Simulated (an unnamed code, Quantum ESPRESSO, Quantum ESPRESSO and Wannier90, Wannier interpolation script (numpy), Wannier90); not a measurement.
# NiPt: intrinsic Hall effects

Wanted: a Wannier model of NiPt with spin–orbit coupling, checked against the run, and its Hall response.

Method: PBE, plane waves, spinors with spin–orbit coupling; Wannier interpolation, in Quantum ESPRESSO and Wannier90.

## Step 1: Starting point

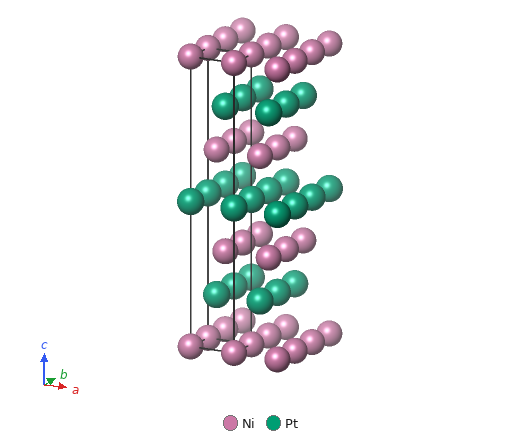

The starting structure, seen slightly off an axis (nickel pink, platinum teal). 2×3×1 cells are drawn. This picture shows the conventional cell, with its axes. Some periodic images of atoms are drawn too.

The cell is taken from the Materials Project. The cell comes from a database of computed structures and need not be a phase that has been made.

## Step 2: The state with spin–orbit coupling

Without spin–orbit coupling the anomalous Hall conductivity of a collinear magnet vanishes, so the run uses two-component states. It also sets the energy scale for the windows of the Wannier step. With the coupling on, the direction of the moments lowers the symmetry and decides which components may be finite.

Starting order: parallel moments, majority spin along (0.00, 0.00, 1.00).

scf.in reads:

```
&control
  calculation = 'scf', prefix = 'w', outdir = './tmp', pseudo_dir = './pseudo'
/
&system
  ibrav = 0, nat = 2, ntyp = 2
  ecutwfc = 83
  occupations = 'smearing', smearing = 'fd', degauss = 0.003675
  nbnd = 55
  noncolin = .true., lspinorb = .true.
  starting_magnetization(1) = 0.083, angle1(1) = 0.0000, angle2(1) = 0.0000
/
&electrons
  conv_thr = 1e-09, mixing_beta = 0.2, mixing_mode = 'TF', electron_maxstep = 100
/
CELL_PARAMETERS angstrom
 1.35359984 0.78150123 4.22964535
 -1.35359984 0.78150123 4.22964535
 0.00000000 -1.56300247 4.22964535
ATOMIC_SPECIES
 Ni 1.0 Ni.upf
 Pt 1.0 Pt.upf
ATOMIC_POSITIONS crystal
 Ni 0.00000000 0.00000000 0.00000000
 Pt 0.50000000 0.50000000 0.50000000
K_POINTS automatic
 9 9 9 0 0 0
```

Launch:

```console
> OMP_NUM_THREADS=1 mpirun -n 4 pw.x -nk 4 -in scf.in > scf.out
```

The log of the run:

```text
Program PWSCF v.7.5 starts

     Parallel version (MPI & OpenMP), running on       4 processor cores
     Number of MPI processes:                 4
     Threads/MPI process:                     1

     MPI processes distributed on     1 nodes
     133018 MiB available memory on the printing compute node when the environment starts

     Current dimensions of program PWSCF are:
     Max number of different atomic species (ntypx) = 10
     Max number of k-points (npk) =  40000
     Max angular momentum in pseudopotentials (lmaxx) =  4

     Fixed quantization axis for GGA:     0.000000    0.000000    1.000000
     Message from routine setup:
     using ibrav=0 with symmetry is DISCOURAGED, use correct ibrav instead

     K-points division:     npool     =       4
     Subspace diagonalization in iterative solution of the eigenvalue problem:
     a serial algorithm will be used

     bravais-lattice index     =            0
     lattice parameter (alat)  =       8.5212  a.u.
     unit-cell volume          =     181.1639 (a.u.)^3
     number of atoms/cell      =            2
     number of atomic types    =            2
     number of electrons       =        36.00
     number of Kohn-Sham states=           55
     kinetic-energy cutoff     =      83.0000  Ry
     charge density cutoff     =     332.0000  Ry
     scf convergence threshold =      1.0E-09
     mixing beta               =       0.2000
     number of iterations used =            8  TF        mixing
     Exchange-correlation= PBE
                           (   1   4   3   4   0   0   0)
     Noncollinear calculation with spin-orbit

     celldm(1)=   8.521151  celldm(2)=   0.000000  celldm(3)=   0.000000
     celldm(4)=   0.000000  celldm(5)=   0.000000  celldm(6)=   0.000000

     crystal axes: (cart. coord. in units of alat)
               a(1) = (   0.300186   0.173313   0.938004 )
               a(2) = (  -0.300186   0.173313   0.938004 )
               a(3) = (   0.000000  -0.346625   0.938004 )

     reciprocal axes: (cart. coord. in units 2 pi/alat)
               b(1) = (  1.665632  0.961653  0.355365 )
               b(2) = ( -1.665632  0.961653  0.355365 )
               b(3) = (  0.000000 -1.923306  0.355365 )

     PseudoPot. # 1 for Ni read from file:
     ./pseudo/Ni.upf
     Pseudo is Norm-conserving + core correction, Zval = 18.0

     PseudoPot. # 2 for Pt read from file:
     ./pseudo/Pt.upf
     Pseudo is Norm-conserving + core correction, Zval = 18.0

     atomic species   valence    mass     pseudopotential
     Ni               18.00     1.00000     Ni( 1.00)
     Pt               18.00     1.00000     Pt( 1.00)

     12 Sym. Ops., with inversion, found

   Cartesian axes

     site n.     atom                  positions (alat units)
         1        Ni     tau(   1) = (   0.0000000   0.0000000   0.0000000  )
         2        Pt     tau(   2) = (   0.0000000  -0.0000000   1.4070055  )

     number of k points=    85  Fermi-Dirac smearing, width (Ry)=  0.0037
                       cart. coord. in units 2pi/alat
        k(    1) = (   0.0000000   0.0000000   0.0000000), wk =   0.0013717
        k(    2) = (   0.0000000  -0.2137007   0.0394850), wk =   0.0082305
        k(    3) = (   0.0000000  -0.4274014   0.0789699), wk =   0.0082305
        k(    4) = (   0.0000000  -0.6411022   0.1184549), wk =   0.0082305
        k(    5) = (   0.0000000  -0.8548029   0.1579398), wk =   0.0082305
        k(    6) = (  -0.1850703  -0.1068504   0.0789699), wk =   0.0082305
        k(    7) = (  -0.1850703  -0.3205511   0.1184549), wk =   0.0164609
        k(    8) = (  -0.1850703  -0.5342518   0.1579398), wk =   0.0164609
        k(    9) = (  -0.1850703  -0.7479525   0.1974248), wk =   0.0164609
        k(   10) = (  -0.1850703   0.9616532  -0.1184549), wk =   0.0164609
        k(   11) = (  -0.1850703   0.7479525  -0.0789699), wk =   0.0164609
        k(   12) = (  -0.1850703   0.5342518  -0.0394850), wk =   0.0164609
        k(   13) = (  -0.1850703   0.3205511   0.0000000), wk =   0.0082305
        k(   14) = (  -0.3701405  -0.2137007   0.1579398), wk =   0.0082305
        k(   15) = (  -0.3701405  -0.4274014   0.1974248), wk =   0.0164609
        k(   16) = (  -0.3701405  -0.6411022   0.2369098), wk =   0.0164609
        k(   17) = (  -0.3701405   1.0685036  -0.0789699), wk =   0.0164609
        k(   18) = (  -0.3701405   0.8548029  -0.0394850), wk =   0.0164609
        k(   19) = (  -0.3701405   0.6411022   0.0000000), wk =   0.0082305
        k(   20) = (  -0.5552108  -0.3205511   0.2369098), wk =   0.0082305
        k(   21) = (  -0.5552108  -0.5342518   0.2763947), wk =   0.0164609
        k(   22) = (  -0.5552108   1.1753539  -0.0394850), wk =   0.0164609
        k(   23) = (  -0.5552108   0.9616532   0.0000000), wk =   0.0082305
        k(   24) = (  -0.7402810  -0.4274014   0.3158797), wk =   0.0082305
[...]
k(   70) = (  -0.3701405   1.4959050   0.0789699), wk =   0.0164609
        k(   71) = (  -0.3701405   1.2822043   0.1184549), wk =   0.0164609
        k(   72) = (  -0.3701405   1.0685036   0.1579398), wk =   0.0164609
        k(   73) = (   1.1104215   0.6411022  -0.2369098), wk =   0.0082305
[...]
k = 0.9254 0.1069-0.1974 (  2303 PWs)   bands (ev):

[...]
k = 0.7403 0.4274-0.1974 (  2299 PWs)   bands (ev):

[...]
k = 0.7403 0.2137-0.1579 (  2317 PWs)   bands (ev):

[...]
k = 0.5552 0.3206-0.1185 (  2328 PWs)   bands (ev):

[...]
k =-0.0000-0.0000 0.2369 (  2330 PWs)   bands (ev):

[...]
k =-0.0000-0.2137 0.2764 (  2324 PWs)   bands (ev):

[...]
k =-0.0000-0.4274 0.3159 (  2317 PWs)   bands (ev):

[...]
k =-0.0000 1.2822 0.0000 (  2317 PWs)   bands (ev):

[...]
k =-0.0000 1.0685 0.0395 (  2308 PWs)   bands (ev):

[...]
k =-0.0000 0.8548 0.0790 (  2301 PWs)   bands (ev):

[...]
k =-0.1851-0.1069 0.3159 (  2327 PWs)   bands (ev):

[...]
k =-0.1851-0.3206 0.3554 (  2321 PWs)   bands (ev):

[...]
k =-0.1851 1.3891 0.0395 (  2313 PWs)   bands (ev):

[...]
k =-0.1851 1.1754 0.0790 (  2308 PWs)   bands (ev):

[...]
k =-0.1851 0.9617 0.1185 (  2303 PWs)   bands (ev):

[...]
k =-0.3701-0.2137 0.3948 (  2318 PWs)   bands (ev):

[...]
k =-0.3701 1.4959 0.0790 (  2317 PWs)   bands (ev):

[...]
38.5862  38.6193  39.6834  39.7148  41.8925  41.9330  42.9585

          k =-0.3701 1.2822 0.1185 (  2310 PWs)   bands (ev):

[...]
37.1008  37.1374  38.2011  38.2269  40.9200  40.9568  41.9279

          k =-0.3701 1.0685 0.1579 (  2299 PWs)   bands (ev):

[...]
35.6264  35.6649  38.9483  38.9841  40.3626  40.3777  42.2152

          k = 1.1104 0.6411-0.2369 (  2314 PWs)   bands (ev):

[...]
37.7527  37.7953  40.3645  40.3904  40.8655  40.9086  42.5966

          k = 1.1104 0.4274-0.1974 (  2315 PWs)   bands (ev):

[...]
37.7804  37.7901  39.2182  39.2678  41.2408  41.2550  41.8507

          k = 0.9254 0.5343-0.1579 (  2313 PWs)   bands (ev):

[...]
37.4312  37.4562  39.7899  39.8086  40.6447  40.6640  41.0043

          k = 0.0000-0.0000 0.3554 (  2330 PWs)   bands (ev):

[...]
41.6834  41.7908  41.8043  41.8784  41.9940  42.0494  42.3754

          k = 0.0000-0.2137 0.3948 (  2325 PWs)   bands (ev):

[...]
39.9288  39.9920  40.4268  40.4271  42.9811  43.0190  43.7442

          k = 0.0000 1.4959 0.0790 (  2310 PWs)   bands (ev):

[...]
38.5114  38.5154  40.2486  40.2843  41.4603  41.4990  43.0187

          k = 0.0000 1.2822 0.1185 (  2316 PWs)   bands (ev):

[...]
36.7840  36.8463  39.8604  39.9142  41.3435  41.3548  41.7506

          k =-0.1851-0.1069 0.4343 (  2317 PWs)   bands (ev):

[...]
39.1054  39.1821  41.7907  41.8523  42.8123  42.8316  44.0921

          k =-0.1851 1.6028 0.1185 (  2319 PWs)   bands (ev):

[...]
39.0643  39.0871  39.8088  39.8407  42.6196  42.6560  43.9757

          k =-0.1851 1.3891 0.1579 (  2315 PWs)   bands (ev):

[...]
37.2714  37.2939  39.5397  39.5683  41.8619  41.9013  42.5443

          k = 1.2955 0.7480-0.1974 (  2318 PWs)   bands (ev):

[...]
13.6596  13.7001  14.8859  14.9084  15.9944  16.1338  16.3964  16.6248
    17.8043  18.0586  18.3974  18.4264  18.6226  18.6748  18.8887  19.1827
    19.3102  19.6382  19.9850  20.0705  20.3814  20.6788  20.7267  21.2468
    32.7389  32.8384  35.0072  35.0769  36.6709  36.7196  37.0789  37.1508
    37.8992  37.9291  40.3192  40.3605  41.5617  41.6253  44.0278

          k =-0.0000-0.0000 0.4738 (  2322 PWs)   bands (ev):

   -82.6946 -81.8560 -77.9239 -77.7948 -44.3134 -44.0838 -43.0661 -43.0364
   -42.3216 -41.9835 -41.7543 -41.4135 -28.1121 -28.0194 -27.9995 -27.8583
    12.0406  12.0608  14.5820  14.5916  16.2926  16.4072  16.5852  16.6835
    17.4767  17.5959  18.2462  18.5866  18.6916  18.9585  19.1938  19.2371
    19.2859  19.3559  19.4980  19.6950  19.7845  19.8831  20.1467  20.2750
    33.0915  33.2171  36.4312  36.4498  37.1835  37.2215  41.4653  41.5385
    42.0969  42.1480  42.2013  42.2238  42.7321  42.8343  42.8359

          k =-0.0000 1.7096 0.1579 (  2318 PWs)   bands (ev):

   -82.6938 -81.8551 -77.9202 -77.7911 -44.3165 -44.0850 -43.0771 -43.0473
   -42.3262 -41.9856 -41.7544 -41.4184 -28.1218 -28.0538 -28.0181 -27.9022
    12.5652  12.5883  14.7410  14.7590  16.2259  16.3466  16.4393  16.5840
    17.5236  17.6772  18.0287  18.4346  18.6614  18.8442  18.9224  19.1841
    19.2854  19.4770  19.6908  19.7395  19.8875  20.1682  20.3435  20.6754
    33.8768  33.9900  36.1552  36.1987  37.0238  37.0537  38.7569  38.8182
    39.5098  39.5837  41.1952  41.2169  43.1853  43.2156  44.5487

     the Fermi energy is    20.7640 ev

!    total energy              =    -597.17372854 Ry
     estimated scf accuracy    <          2.4E-10 Ry
     smearing contrib. (-TS)   =      -0.00179215 Ry
     internal energy E=F+TS    =    -597.17193639 Ry

     The total energy is F=E-TS. E is the sum of the following terms:
     one-electron contribution =    -227.58133319 Ry
     hartree contribution      =     137.59633325 Ry
     xc contribution           =     -90.55092810 Ry
     ewald contribution        =    -416.63600835 Ry

     total magnetization       =     0.00    -0.00     0.95 Bohr mag/cell
     absolute magnetization    =     1.07 Bohr mag/cell

     convergence has been achieved in  17 iterations

     XML data file, charge density, pseudopotentials, collected wavefunctions

     Called by init_run:

     Called by electrons:

     Called by c_bands:

     Called by *egterg:

     Called by h_psi:
                                        0.00s GPU  (    1071 calls)

     General routines

     Parallel routines

=------------------------------------------------------------------------------=
   JOB DONE.
=------------------------------------------------------------------------------=
```

Elapsed: 6 min, on 4 MPI ranks of Arm Neoverse V1, shared host; 24 min of CPU time.

Numbers from this step:

| Property | Result |
| --- | --- |
| Fermi energy | 20.76 eV |
| magnetization | 0, 0, 0.95 μB |
| absolute magnetization | 1.07 μB |

Spin moment in the sphere by atom:

```tsv
atom	x (μB)	y (μB)	z (μB)	size
Ni1	0.000	0.000	0.788	0.788
Pt2	0.000	0.000	0.212	0.212
```

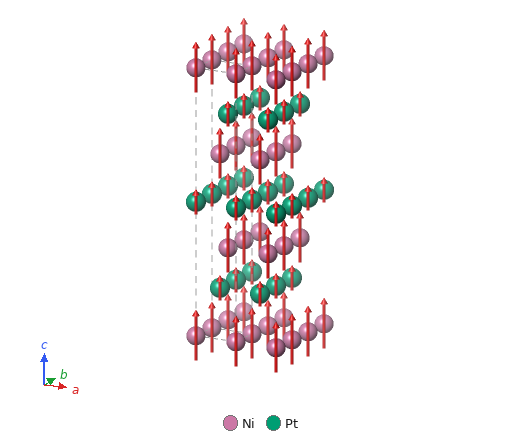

Spin moment in the sphere as arrows, the longest 0.788 μB. Each arrow also spans its atom, so small moments look longer than they are. 2×3×1 conventional cells are drawn. Some periodic images of atoms are drawn too.

The run ends ferromagnetic, in the typed pattern.

## Step 3: Reference path

A path that lies mostly off the mesh serves as the test of the interpolation.

bands.in reads:

```
&control
  calculation = 'bands', prefix = 'w', outdir = './tmp', pseudo_dir = './pseudo', verbosity = 'low'
/
&system
  ibrav = 0, nat = 2, ntyp = 2
  ecutwfc = 83
  occupations = 'smearing', smearing = 'fd', degauss = 0.003675
  nbnd = 55
  noncolin = .true., lspinorb = .true.
  starting_magnetization(1) = 0.083, angle1(1) = 0.0000, angle2(1) = 0.0000
/
&electrons
  conv_thr = 1e-09, mixing_beta = 0.2, mixing_mode = 'TF', electron_maxstep = 100, diago_full_acc = .true.
/
CELL_PARAMETERS angstrom
 1.35359984 0.78150123 4.22964535
 -1.35359984 0.78150123 4.22964535
 0.00000000 -1.56300247 4.22964535
ATOMIC_SPECIES
 Ni 1.0 Ni.upf
 Pt 1.0 Pt.upf
ATOMIC_POSITIONS crystal
 Ni 0.00000000 0.00000000 0.00000000
 Pt 0.50000000 0.50000000 0.50000000
K_POINTS crystal_b
6
 0.00000000 0.00000000 0.00000000 10
 0.50000000 0.50000000 0.50000000 10
 0.81057397 0.18942603 0.50000000 10
 0.50000000 -0.18942603 0.18942603 10
 0.50000000 0.00000000 -0.00000000 10
 0.00000000 0.00000000 0.00000000 10
```

Launch:

```console
> OMP_NUM_THREADS=1 mpirun -n 4 pw.x -nk 4 -in bands.in > bands.out
```

The log of the run:

```text
     [... lines left out ...]
Program PWSCF v.7.5 starts
     [... lines left out ...]
     number of atoms/cell      =            2
     [... lines left out ...]
     number of electrons       =        36.00
     number of Kohn-Sham states=           55
     kinetic-energy cutoff     =      83.0000  Ry
     charge density cutoff     =     332.0000  Ry
     [... lines left out ...]
     Noncollinear calculation with spin-orbit
     [... lines left out ...]
     12 Sym. Ops., with inversion, found
     [... lines left out ...]
     number of k points=    51  Fermi-Dirac smearing, width (Ry)=  0.0037
     [... lines left out ...]
```

The job ended after 90 s (4 MPI ranks).

## Step 4: Non-self-consistent run

This interface needs every point of a uniform mesh, without symmetry, and many empty states for the outer window.

nscf.in reads:

```
&control
  calculation = 'nscf', prefix = 'w', outdir = './tmp', pseudo_dir = './pseudo', verbosity = 'low'
/
&system
  ibrav = 0, nat = 2, ntyp = 2
  ecutwfc = 83
  occupations = 'smearing', smearing = 'fd', degauss = 0.003675
  nbnd = 90
  noncolin = .true., lspinorb = .true.
  starting_magnetization(1) = 0.083, angle1(1) = 0.0000, angle2(1) = 0.0000
  nosym = .true., noinv = .true.
/
&electrons
  conv_thr = 1e-09, mixing_beta = 0.2, mixing_mode = 'TF', electron_maxstep = 100, diago_full_acc = .true.
/
CELL_PARAMETERS angstrom
 1.35359984 0.78150123 4.22964535
 -1.35359984 0.78150123 4.22964535
 0.00000000 -1.56300247 4.22964535
ATOMIC_SPECIES
 Ni 1.0 Ni.upf
 Pt 1.0 Pt.upf
ATOMIC_POSITIONS crystal
 Ni 0.00000000 0.00000000 0.00000000
 Pt 0.50000000 0.50000000 0.50000000
K_POINTS crystal
216
 0.0000000000 0.0000000000 0.0000000000 0.00462963
 0.0000000000 0.0000000000 0.1666666667 0.00462963
 0.0000000000 0.0000000000 0.3333333333 0.00462963
 ... (the rest of the uniform mesh)
```

Launch:

```console
> OMP_NUM_THREADS=1 mpirun -n 4 pw.x -nk 4 -in nscf.in > nscf.out
```

The log of the run:

```text
     [... lines left out ...]
Program PWSCF v.7.5 starts
     [... lines left out ...]
     number of atoms/cell      =            2
     [... lines left out ...]
     number of electrons       =        36.00
     number of Kohn-Sham states=           90
     kinetic-energy cutoff     =      83.0000  Ry
     charge density cutoff     =     332.0000  Ry
     [... lines left out ...]
     Noncollinear calculation with spin-orbit
     [... lines left out ...]
     No symmetry found
     [... lines left out ...]
     number of k points=   216  Fermi-Dirac smearing, width (Ry)=  0.0037
     [... lines left out ...]
     the Fermi energy is    20.7310 ev
     (compare with:    20.7640 eV, computed in scf)
     [... lines left out ...]
```

Elapsed: 12 min, on 4 MPI ranks.

## Step 5: Overlaps, projections and spin matrices

Overlaps between neighbouring points give spreads and the position operator; the spin matrices serve the spin current.

pw2wan.in reads:

```
&inputpp
  outdir = './tmp', prefix = 'w', seedname = 'w'
  write_mmn = .true., write_amn = .true., write_spn = .true., spn_formatted = .true.
/
```

Launch:

```console
> OMP_NUM_THREADS=1 mpirun -n 4 pw2wannier90.x -in pw2wan.in > pw2wannier90.out
```

The log of the run:

```text
     [... lines left out ...]
Program PW2WANNIER v.7.5 starts
     [... lines left out ...]
```

It took 1.9 min on 4 MPI ranks.

[end of part 1 of 3]

[Logs and program files are shortened in this print: banners, set-up blocks, solver, clock and traceback lines can be left out without a mark of their own.]

[Logs are printed without paths, hosts, clocks, repeated set-up lines and the standing remarks that a program may print on its own settings, such as how far it seeks lower states.]

[Hosts, paths, dates, database ids (printed as entryN), source tags and the programs' standing remarks are cut or masked in the printed files.]

[Where a cell is said to come from a database of computed structures, the database is the Materials Project.]

[Lattice constants of own cells that a recipe calls measured were typed without a cited source.]
